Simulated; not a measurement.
# SiNH (singlet): wave-function methods side by side at distance Si1–N2 = 2.198 Å, 6-31G

Aim: climb from Hartree-Fock through coupled cluster and multireference methods for SiNH (singlet) at one geometry and basis, and see what each rung misses.

Program: an electronic-structure code, Gaussian basis. Level of theory: 6-31G, core rule «outside noble gas», up to 6 orbitals frozen. These are calculated values, not measurements.

Plan: UHF; CCSD(T) on RHF; CCSD(T) on UHF; BCCD(T) on RHF; CISD; CCSDT(Q) on RHF; CCSDT(Q) on UHF; CISDTQ; CCSDTQ on RHF; CASSCF and MRCISD+Q, 2 electrons in 2 orbitals; CASSCF and NEVPT2, 2 electrons in 2 orbitals; CASSCF and MRCISD+Q, 10 electrons in 9 orbitals; CASSCF and NEVPT4(SD), 10 electrons in 9 orbitals; CASSCF and NEVPT2, 10 electrons in 9 orbitals; Full CI.

29 further runs of the same task are left out: 5 for a known fault of the program, 19 that didn't finish, 5 set aside as unsound or not needed.

## Step 1: What is computed

The geometry derives from a PBE0/def2-TZVP stationary point (not a proven minimum). One bond is set to the value named and the two fragments are kept rigid.

3 atoms, charge 0, spin multiplicity 1.

Atoms are counted from 1 here; the program's logs count them from 0.

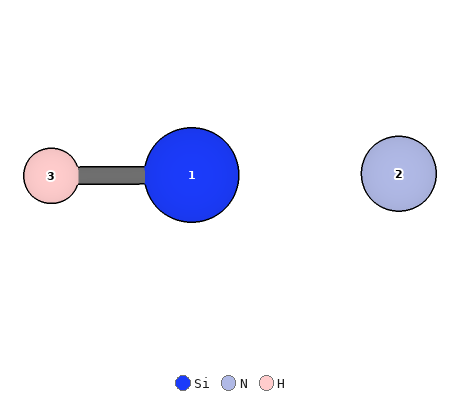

The structure; silicon blue, nitrogen light blue, hydrogen pink; atoms are numbered from 1 in the order of the file.

In the tables R marks a restricted determinant and U an unrestricted one; 'valence' is the active space of 10 electrons in 9 orbitals; 'pair' is the active space of 2 electrons in 2 orbitals; energies count from the table's Hartree-Fock row.

## Step 2: UHF

Contents of in.yaml:

```yaml
crystal:
  periodic: [false, false, false]
  atoms:
    - {symbol: Si, position_ang: [0.000000, 0.000000, 0.236949]}
    - {symbol: N, position_ang: [0.000000, 0.000000, -1.961051]}
    - {symbol: H, position_ang: [0.000000, 0.000000, 1.724101]}
basis:
  gaussian: {orbitals: 6-31G}
magnetization: {spin_polarized: true, initial_magnetization: 0}
hamiltonian: {xc: hf}
output: {orbitals: {seedname: orbitals}}
```

Run with:

```console
$ dft run in.yaml --threads 1 --pin off --events-out ev --progress --plain --max-ram 2393MiB
```

What it wrote:

```text
Functional definition: HF
  name "HF"
  cite "Fock, Z. Phys. 61, 126 (1930) doi:10.1007/BF01340294"
  parent pbe
  exchange = exact_x
  correlation = 0
304 factors; integrals over basis functions are off by at most 1.9e-4 eV
mean field evaluation 1: about -9338.4770 eV, gradient 3.9e1 eV
mean field evaluation 2: about -9338.5083 eV, gradient 3.9e1 eV
mean field evaluation 4: about -9347.2793 eV, gradient 1.8e1 eV
mean field evaluation 8: about -9349.4831 eV, gradient 2.2e-1 eV
mean field evaluation 16: about -9349.4804 eV, gradient 8.3e-4 eV
mean field evaluation 32: about -9349.5137 eV, gradient 2.4e-4 eV
mean field evaluation 64: about -9352.3976 eV, gradient 1.7e-2 eV
mean field evaluation 96: about -9349.2735 eV, gradient 9.8e0 eV
mean field evaluation 128: about -9351.1366 eV, gradient 3.1e0 eV
mean field evaluation 160: about -9350.8115 eV, gradient 2.5e0 eV
mean field evaluation 192: about -9338.6752 eV, gradient 2.3e1 eV
mean field evaluation 224: about -9342.9895 eV, gradient 1.6e1 eV
mean field evaluation 256: about -9336.4119 eV, gradient 2.4e1 eV
mean field -9354.12571939 eV, -343.7577797334 hartree, gradient 2.6e-5 eV, S^2 2.505263; 7 other end points of the search recorded, 0 dependent functions left out
reference -9354.12571939 eV, -343.7577797334 hartree; 11, 11 occupied and 13, 13 virtual orbitals, 304 factors
Total energy: -9354.12571939 eV, -343.7577797334 hartree
```

Run time: 0.51 s. Hardware: 1 thread of Arm Neoverse V1, shared host.

From the report: ⟨S²⟩ of the determinant 2.505 (pure singlet: 0.00). The determinant is far from a pure spin state, so its energy mixes those of several spin states (harmless only where they are near-degenerate, as at dissociation).

The unrestricted solution breaks the spin symmetry, so the restricted determinant is unstable here.

## Step 3: CCSD(T) on RHF

in.yaml, as its differences from that of step 2:

```diff
@@ -8,4 +8,3 @@
   gaussian: {orbitals: 6-31G}
-magnetization: {spin_polarized: true, initial_magnetization: 0}
-hamiltonian: {xc: hf}
-output: {orbitals: {seedname: orbitals}}
+magnetization: {spin_polarized: false}
+correlation: {method: ccsd_t, electrons: outside_noble_gas}
```

Launched as before.

What it wrote, shortened:

```text
Functional definition: HF
  name "HF"
  cite "Fock, Z. Phys. 61, 126 (1930) doi:10.1007/BF01340294"
  parent pbe
[...]
304 factors; integrals over basis functions are off by at most 1.9e-4 eV
[...]
mean field -9349.51365470 eV, -343.5882894821 hartree, gradient 8.8e-6 eV, S^2 0.000000; 11 other end points of the search recorded, 0 dependent functions left out; unrestricted orbitals would lower it
[...]
determinant -9349.51365470 eV, -343.5882894821 hartree, with singles and doubles -9355.98175859 eV, -343.8259879159 hartree
determinant -9349.48038635 eV, -343.5870668929 hartree, with singles and doubles -9356.65602524 eV, -343.8507667583 hartree
determinant -9347.18363777 eV, -343.5026629394 hartree, with singles and doubles -9352.00668323 eV, -343.6799065911 hartree
determinant -9346.99014298 eV, -343.4955521369 hartree, with singles and doubles -9351.12414689 eV, -343.6474739787 hartree
unrestricted determinant -9354.12571939 eV, -343.7577797334 hartree, S^2 2.5053
6 core orbitals not correlated: weight in the atoms' cores, before any rotation towards them, 1.000 or more for the frozen orbitals, at most 0.000 for the correlated occupied ones
reference -9349.48038635 eV, -343.5870668929 hartree; 5, 5 occupied and 13, 13 virtual orbitals, 304 factors
second order -6.28031796 eV of doubles, -0.00000000 eV of singles
cycle   1  -7.21736321 eV  change   -4.2e-2 eV  update   1.3e-2
[...]
cycle  12  -7.21784203 eV  change    6.2e-7 eV  update   3.4e-6
perturbative correction -1.09889877 eV, -0.0403837848 hartree
WARN: the results are in doubt because among natural orbitals full CI differs from the method by +0.164 eV
Total energy: -9357.79712715 eV, -343.8927014799 hartree
In doubt: among natural orbitals full CI differs from the method by +0.164 eV
```

It took 1.2 s on 1 thread of Arm Neoverse V1, shared host.

From the report: correlation -8.3167 eV; T1 0.160; largest double amplitude 0.26. The program marks this result as in doubt; its last lines say why.

## Step 4: CCSD(T) on UHF

in.yaml, as its differences from that of step 3:

```diff
@@ -8,3 +8,3 @@
   gaussian: {orbitals: 6-31G}
-magnetization: {spin_polarized: false}
+magnetization: {spin_polarized: true, initial_magnetization: 0}
 correlation: {method: ccsd_t, electrons: outside_noble_gas}
```

The command is unchanged.

What it wrote, shortened:

```text
Functional definition: HF
  name "HF"
  cite "Fock, Z. Phys. 61, 126 (1930) doi:10.1007/BF01340294"
  parent pbe
[...]
304 factors; integrals over basis functions are off by at most 1.9e-4 eV
[...]
mean field -9354.12571939 eV, -343.7577797334 hartree, gradient 7.6e-6 eV, S^2 2.505263; 14 other end points of the search recorded, 0 dependent functions left out
determinant -9354.12571939 eV, -343.7577797334 hartree, with singles and doubles -9356.94277604 eV, -343.8613046558 hartree
determinant -9352.05166329 eV, -343.6815595777 hartree, with singles and doubles -9355.33698560 eV, -343.8022929455 hartree
determinant -9351.48181330 eV, -343.6606179767 hartree, with singles and doubles -9355.06172772 eV, -343.7921774052 hartree
determinant -9351.33203064 eV, -343.6551135656 hartree, with singles and doubles -9356.32011040 eV, -343.8384221157 hartree
[...]
determinant -9354.12571939 eV, -343.7577797334 hartree, with singles and doubles -9357.11393249 eV, -343.8675945395 hartree
determinant -9349.48038635 eV, -343.5870668929 hartree, with singles and doubles -9356.69822292 eV, -343.8523174943 hartree
6 core orbitals not correlated: weight in the atoms' cores, before any rotation towards them, 1.000 or more for the frozen orbitals, at most 0.000 for the correlated occupied ones
reference -9354.12571939 eV, -343.7577797334 hartree; 5, 5 occupied and 13, 13 virtual orbitals, 304 factors
second order -1.73822858 eV of doubles, -0.00000000 eV of singles
cycle   1  -2.98821180 eV  change    1.3e-6 eV  update   4.0e-6
[...]
cycle   7  -2.98816882 eV  change    2.1e-6 eV  update   6.7e-7
perturbative correction -0.18351686 eV, -0.0067441201 hartree
WARN: the results are in doubt because among natural orbitals full CI differs from the method by -0.244 eV
Total energy: -9357.29740507 eV, -343.8743370322 hartree
In doubt: among natural orbitals full CI differs from the method by -0.244 eV
```

Run time: 2.5 s. Hardware: 1 thread of Arm Neoverse V1, shared host.

From the report: ⟨S²⟩ of the determinant 2.505 (pure singlet: 0.00); correlation -3.1717 eV; T1 0.101; largest double amplitude 0.18. The determinant is far from a pure spin state, so its energy mixes those of several spin states (harmless only where they are near-degenerate, as at dissociation). The program marks this result as in doubt; its last lines say why.

## Step 5: BCCD(T) on RHF

in.yaml, as its differences from that of step 4:

```diff
@@ -8,3 +8,3 @@
   gaussian: {orbitals: 6-31G}
-magnetization: {spin_polarized: true, initial_magnetization: 0}
-correlation: {method: ccsd_t, electrons: outside_noble_gas}
+magnetization: {spin_polarized: false}
+correlation: {method: bccd_t, electrons: outside_noble_gas}
```

Same command.

What it wrote, shortened:

```text
Functional definition: HF
  name "HF"
  cite "Fock, Z. Phys. 61, 126 (1930) doi:10.1007/BF01340294"
  parent pbe
[...]
304 factors; integrals over basis functions are off by at most 1.9e-4 eV
[...]
mean field -9349.51365470 eV, -343.5882894821 hartree, gradient 8.8e-6 eV, S^2 0.000000; 11 other end points of the search recorded, 0 dependent functions left out; unrestricted orbitals would lower it
[...]
determinant -9349.51365470 eV, -343.5882894821 hartree, with singles and doubles -9355.98175859 eV, -343.8259879159 hartree
determinant -9349.48038635 eV, -343.5870668929 hartree, with singles and doubles -9356.65602524 eV, -343.8507667583 hartree
determinant -9347.18363777 eV, -343.5026629394 hartree, with singles and doubles -9352.00668323 eV, -343.6799065911 hartree
determinant -9346.99014298 eV, -343.4955521369 hartree, with singles and doubles -9351.12414689 eV, -343.6474739787 hartree
unrestricted determinant -9354.12571939 eV, -343.7577797334 hartree, S^2 2.5053
6 core orbitals not correlated: weight in the atoms' cores, before any rotation towards them, 1.000 or more for the frozen orbitals, at most 0.000 for the correlated occupied ones
reference -9349.48038635 eV, -343.5870668929 hartree; 5, 5 occupied and 13, 13 virtual orbitals, 304 factors
second order -6.28031796 eV of doubles, -0.00000000 eV of singles
cycle   1  -4.99705419 eV  change     2.2e0 eV  update   2.9e-1
[...]
cycle  18  -7.27196877 eV  change    1.9e-6 eV  update   9.3e-7
perturbative correction -1.07723792 eV, -0.0395877635 hartree
Total energy: -9357.82959304 eV, -343.8938945796 hartree
```

Run time: 1.3 s. Hardware: 1 thread of Arm Neoverse V1, shared host.

From the report: correlation -8.3492 eV; largest double amplitude 0.32.

## Step 6: CISD

in.yaml, as its differences from that of step 5:

```diff
@@ -8,3 +8,2 @@
   gaussian: {orbitals: 6-31G}
-magnetization: {spin_polarized: false}
-correlation: {method: bccd_t, electrons: outside_noble_gas}
+correlation: {active_space: {ras: {orbitals: [5, 0, 13], electrons: 10, max_holes: 2, max_particles: 2}, fixed_orbitals: true}}
```

The command is unchanged.

What it wrote:

```text
Functional definition: HF
  name "HF"
  cite "Fock, Z. Phys. 61, 126 (1930) doi:10.1007/BF01340294"
  parent pbe
  exchange = exact_x
  correlation = 0
304 factors; integrals over basis functions are off by at most 1.9e-4 eV
mean field evaluation 1: about -9338.5497 eV, gradient 5.5e1 eV
mean field evaluation 2: about -9338.5498 eV, gradient 5.5e1 eV
mean field evaluation 4: about -9347.2950 eV, gradient 2.5e1 eV
mean field evaluation 8: about -9349.4804 eV, gradient 3.1e-1 eV
mean field evaluation 16: about -9349.4804 eV, gradient 4.3e-4 eV
mean field evaluation 32: about -9346.6824 eV, gradient 1.2e1 eV
mean field evaluation 64: about -9346.9902 eV, gradient 4.8e-1 eV
mean field evaluation 96: about -9340.8890 eV, gradient 1.5e1 eV
mean field evaluation 128: about -9349.2880 eV, gradient 2.1e0 eV
mean field -9349.51365470 eV, -343.5882894821 hartree, gradient 8.8e-6 eV, S^2 0.000000; 11 other end points of the search recorded, 0 dependent functions left out
reference -9349.51365470 eV, -343.5882894821 hartree; 11, 11 occupied and 13, 13 virtual orbitals, 304 factors
state -9355.38123362 eV, -343.8039190303 hartree
Total energy: -9355.38123362 eV, -343.8039190303 hartree
```

It took 0.72 s on 1 thread of Arm Neoverse V1, shared host.

From the report: 1,764 determinants.

## Step 7: CCSDT(Q) on RHF

in.yaml, as its differences from that of step 6:

```diff
@@ -8,2 +8,3 @@
   gaussian: {orbitals: 6-31G}
-correlation: {active_space: {ras: {orbitals: [5, 0, 13], electrons: 10, max_holes: 2, max_particles: 2}, fixed_orbitals: true}}
+magnetization: {spin_polarized: false}
+correlation: {method: ccsdt_q, electrons: outside_noble_gas}
```

The command is unchanged.

What it wrote, shortened:

```text
Functional definition: HF
  name "HF"
  cite "Fock, Z. Phys. 61, 126 (1930) doi:10.1007/BF01340294"
  parent pbe
[...]
505 factors; integrals over basis functions are off by at most 4.3e-8 eV
[...]
mean field -9349.51374983 eV, -343.5882929784 hartree, gradient 8.6e-6 eV, S^2 0.000000; 11 other end points of the search recorded, 0 dependent functions left out; unrestricted orbitals would lower it
[...]
determinant -9349.51374983 eV, -343.5882929784 hartree, with singles and doubles -9355.98188902 eV, -343.8259927091 hartree
determinant -9349.48048941 eV, -343.5870706804 hartree, with singles and doubles -9356.65611552 eV, -343.8507700761 hartree
determinant -9347.18370136 eV, -343.5026652762 hartree, with singles and doubles -9352.00679296 eV, -343.6799106232 hartree
determinant -9346.99023255 eV, -343.4955554288 hartree, with singles and doubles -9351.12422866 eV, -343.6474769836 hartree
unrestricted determinant -9354.12577485 eV, -343.7577817714 hartree, S^2 2.5053
6 core orbitals not correlated: weight in the atoms' cores, before any rotation towards them, 1.000 or more for the frozen orbitals, at most 0.000 for the correlated occupied ones
reference -9349.48048941 eV, -343.5870706804 hartree; 5, 5 occupied and 13, 13 virtual orbitals, 505 factors
second order -6.28040450 eV of doubles, -0.00000000 eV of singles
cycle   1  -4.67897219 eV  change     1.6e0 eV  update   4.9e-1
[...]
cycle  24  -8.08611707 eV  change    5.0e-7 eV  update   3.5e-7
perturbative correction -0.27487874 eV, -0.0101016075 hartree
Total energy: -9357.84148522 eV, -343.8943316092 hartree
```

Wall time 1.9 s (1 thread of Arm Neoverse V1, shared host).

From the report: correlation -8.3610 eV; T1 0.162; largest double amplitude 0.37.

## Step 8: CCSDT(Q) on UHF

in.yaml, as its differences from that of step 7:

```diff
@@ -8,3 +8,3 @@
   gaussian: {orbitals: 6-31G}
-magnetization: {spin_polarized: false}
+magnetization: {spin_polarized: true, initial_magnetization: 0}
 correlation: {method: ccsdt_q, electrons: outside_noble_gas}
```

Same command.

What it wrote, shortened:

```text
Functional definition: HF
  name "HF"
  cite "Fock, Z. Phys. 61, 126 (1930) doi:10.1007/BF01340294"
  parent pbe
[...]
505 factors; integrals over basis functions are off by at most 4.3e-8 eV
[...]
mean field -9354.12577485 eV, -343.7577817715 hartree, gradient 8.3e-6 eV, S^2 2.505264; 14 other end points of the search recorded, 0 dependent functions left out
determinant -9354.12577485 eV, -343.7577817715 hartree, with singles and doubles -9356.94281856 eV, -343.8613062185 hartree
determinant -9352.05176961 eV, -343.6815634848 hartree, with singles and doubles -9355.33707549 eV, -343.8022962490 hartree
determinant -9351.48190975 eV, -343.6606215213 hartree, with singles and doubles -9355.06182123 eV, -343.7921808416 hartree
determinant -9351.33213947 eV, -343.6551175649 hartree, with singles and doubles -9356.32018664 eV, -343.8384249174 hartree
[...]
determinant -9354.12577485 eV, -343.7577817715 hartree, with singles and doubles -9357.11398308 eV, -343.8675963986 hartree
determinant -9349.48048941 eV, -343.5870706804 hartree, with singles and doubles -9356.69830159 eV, -343.8523203855 hartree
6 core orbitals not correlated: weight in the atoms' cores, before any rotation towards them, 1.000 or more for the frozen orbitals, at most 0.000 for the correlated occupied ones
reference -9354.12577485 eV, -343.7577817715 hartree; 5, 5 occupied and 13, 13 virtual orbitals, 505 factors
second order -1.73822627 eV of doubles, -0.00000000 eV of singles
cycle   1  -2.10577244 eV  change   -3.7e-1 eV  update   8.7e-2
[...]
cycle  38  -3.31625414 eV  change    1.0e-7 eV  update   1.2e-7
perturbative correction -0.05764950 eV, -0.0021185799 hartree
WARN: the results are in doubt because among natural orbitals full CI differs from the method by -0.204 eV
Total energy: -9357.49967848 eV, -343.8817704431 hartree
In doubt: among natural orbitals full CI differs from the method by -0.204 eV
```

Wall time 7 s (1 thread of Arm Neoverse V1, shared host).

From the report: ⟨S²⟩ of the determinant 2.505 (pure singlet: 0.00); correlation -3.3739 eV; T1 0.126; largest double amplitude 0.27. The determinant is far from a pure spin state, so its energy mixes those of several spin states (harmless only where they are near-degenerate, as at dissociation). The program marks this result as in doubt; its last lines say why.

## Step 9: CISDTQ

in.yaml, as its differences from that of step 8:

```diff
@@ -8,3 +8,2 @@
   gaussian: {orbitals: 6-31G}
-magnetization: {spin_polarized: true, initial_magnetization: 0}
-correlation: {method: ccsdt_q, electrons: outside_noble_gas}
+correlation: {active_space: {ras: {orbitals: [5, 0, 13], electrons: 10, max_holes: 4, max_particles: 4}, fixed_orbitals: true}}
```

Same command.

What it wrote:

```text
Functional definition: HF
  name "HF"
  cite "Fock, Z. Phys. 61, 126 (1930) doi:10.1007/BF01340294"
  parent pbe
  exchange = exact_x
  correlation = 0
304 factors; integrals over basis functions are off by at most 1.9e-4 eV
mean field evaluation 1: about -9338.5497 eV, gradient 5.5e1 eV
mean field evaluation 2: about -9338.5498 eV, gradient 5.5e1 eV
mean field evaluation 4: about -9347.2950 eV, gradient 2.5e1 eV
mean field evaluation 8: about -9349.4804 eV, gradient 3.1e-1 eV
mean field evaluation 16: about -9349.4804 eV, gradient 4.3e-4 eV
mean field evaluation 32: about -9346.6824 eV, gradient 1.2e1 eV
mean field evaluation 64: about -9346.9902 eV, gradient 4.8e-1 eV
mean field evaluation 96: about -9340.8890 eV, gradient 1.5e1 eV
mean field evaluation 128: about -9349.2880 eV, gradient 2.1e0 eV
mean field -9349.51365470 eV, -343.5882894821 hartree, gradient 8.8e-6 eV, S^2 0.000000; 11 other end points of the search recorded, 0 dependent functions left out
reference -9349.51365470 eV, -343.5882894821 hartree; 11, 11 occupied and 13, 13 virtual orbitals, 304 factors
state -9357.30407122 eV, -343.8745820089 hartree
Total energy: -9357.30407122 eV, -343.8745820089 hartree
```

It took 4.5 s on 1 thread of Arm Neoverse V1, shared host.

From the report: 276,306 determinants.

## Step 10: CCSDTQ on RHF

in.yaml, as its differences from that of step 9:

```diff
@@ -8,2 +8,3 @@
   gaussian: {orbitals: 6-31G}
-correlation: {active_space: {ras: {orbitals: [5, 0, 13], electrons: 10, max_holes: 4, max_particles: 4}, fixed_orbitals: true}}
+magnetization: {spin_polarized: false}
+correlation: {method: ccsdtq, electrons: outside_noble_gas}
```

Launched as before.

What it wrote, shortened:

```text
Functional definition: HF
  name "HF"
  cite "Fock, Z. Phys. 61, 126 (1930) doi:10.1007/BF01340294"
  parent pbe
[...]
505 factors; integrals over basis functions are off by at most 4.3e-8 eV
[...]
mean field -9349.51374983 eV, -343.5882929784 hartree, gradient 8.6e-6 eV, S^2 0.000000; 11 other end points of the search recorded, 0 dependent functions left out; unrestricted orbitals would lower it
[...]
determinant -9349.51374983 eV, -343.5882929784 hartree, with singles and doubles -9355.98188902 eV, -343.8259927091 hartree
determinant -9349.48048941 eV, -343.5870706804 hartree, with singles and doubles -9356.65611552 eV, -343.8507700761 hartree
determinant -9347.18370136 eV, -343.5026652762 hartree, with singles and doubles -9352.00679296 eV, -343.6799106232 hartree
determinant -9346.99023255 eV, -343.4955554288 hartree, with singles and doubles -9351.12422866 eV, -343.6474769836 hartree
unrestricted determinant -9354.12577485 eV, -343.7577817714 hartree, S^2 2.5053
6 core orbitals not correlated: weight in the atoms' cores, before any rotation towards them, 1.000 or more for the frozen orbitals, at most 0.000 for the correlated occupied ones
reference -9349.48048941 eV, -343.5870706804 hartree; 5, 5 occupied and 13, 13 virtual orbitals, 505 factors
second order -6.28040450 eV of doubles, -0.00000000 eV of singles
cycle   1  -4.67896779 eV  change     1.6e0 eV  update   5.0e-1
[...]
cycle   2  -8.13650707 eV  change   -4.8e-7 eV  update   2.4e-7
Total energy: -9357.61699649 eV, -343.8860818003 hartree
```

Wall time 19 s (1 thread of Arm Neoverse V1, shared host).

From the report: correlation -8.1365 eV; T1 0.156; largest double amplitude 0.36.

[end of part 1 of 2]
